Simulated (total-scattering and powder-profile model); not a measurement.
# Distances between atoms in K₂Se: the function G(r)

K₂Se, cubic, space group Fm3̄m (No. 225), a = 7.676 Å. G(r) = 4πr(ρ(r) − ρ₀) was simulated for X-rays from the atoms' positions and thermal motion, cut at Q = 24 Å⁻¹ as a measurement would be.

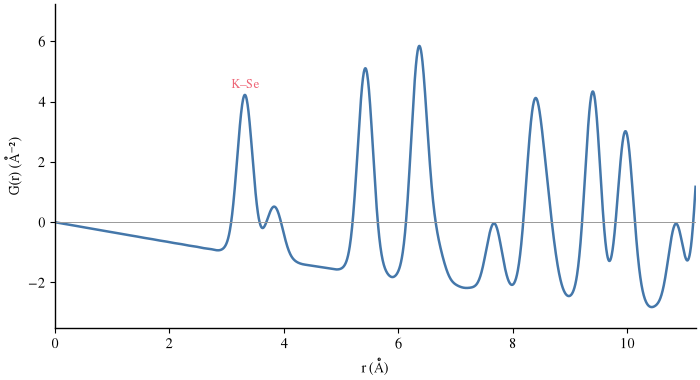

The first peak, at 3.32 Å, comes from K–Se pairs: in the structure K has four Se neighbours at 3.32 Å. Next come K–K pairs at 3.84 Å. With X-rays a pair counts by the product of its electrons: Se–Se weighs 3.2 times as much as K–K. Below the first distance there are no pairs, so G(r) falls along −4πρ₀r, here with ρ₀ = 0.027 atoms/Å³.
